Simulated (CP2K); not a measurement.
System: MgSe, space group F-43m (No. 216).

Structure:
```
Se Mg
1.0
     4.19870    0.00000    0.00000
     2.09935    3.63618    0.00000
     2.09935    1.21206    3.42822
Se Mg
1 1
Cartesian
  6.2980 3.6362 2.5712
  0.0000 0.0000 0.0000
```

Method: DFT in Gaussian orbitals with a plane-wave density, no spin polarisation; energies at scaled volumes of the given cell, shape and fractions fixed, counted from the fit's minimum, third-order Birch-Murnaghan fit (CP2K 2026.2). Level: LDA.

- k mesh: 8×8×8
- occupations: Fermi–Dirac
- smearing width: 0.01 eV
- potentials: GTH PADE with UZH TZVP basis
- density cutoff: 19050 eV
- program settings: ngrids 5, basis sets Se TZVP-MOLOPT-PBE-GTH-q6, basis sets Mg TZVP-MOLOPT-PBE-GTH-q10, cutoff ry 1400 Ry, rel cutoff ry 60 Ry

Describe the result: the energy and pressure against volume. The volume takes the values 24.60, 25.12, 25.65, 26.17, 26.69, 27.22, 27.74 Å³/atom.

A third-order Birch–Murnaghan fit gives V0 = 25.90 Å³/atom, B0 = 48.4 GPa and B′ = 3.9. The energy is 10.78 meV/atom at volume 24.60 Å³/atom and 17.62 meV/atom at 27.74 Å³/atom; the lowest computed point is at volume 25.65 Å³/atom (0.39 meV/atom). The pressure falls from 2.77 GPa at volume 24.60 Å³/atom to −2.88 GPa at 27.74 Å³/atom, and changes sign near 25.91 Å³/atom.

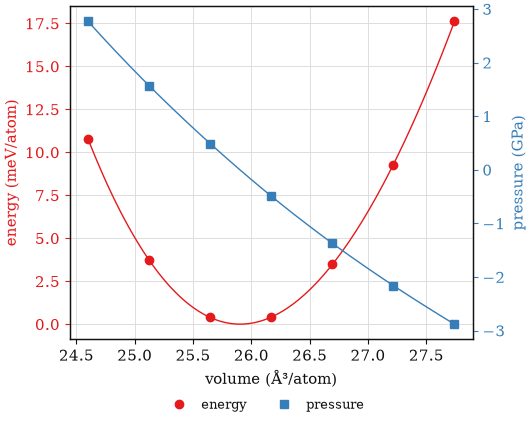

Time and hardware: the LDA equation of state behind this (2 atoms in its input) took 3 min of wall time on 2 threads of AMD EPYC 7R43 (Zen 3). The host was shared with other jobs, which can slow a run.
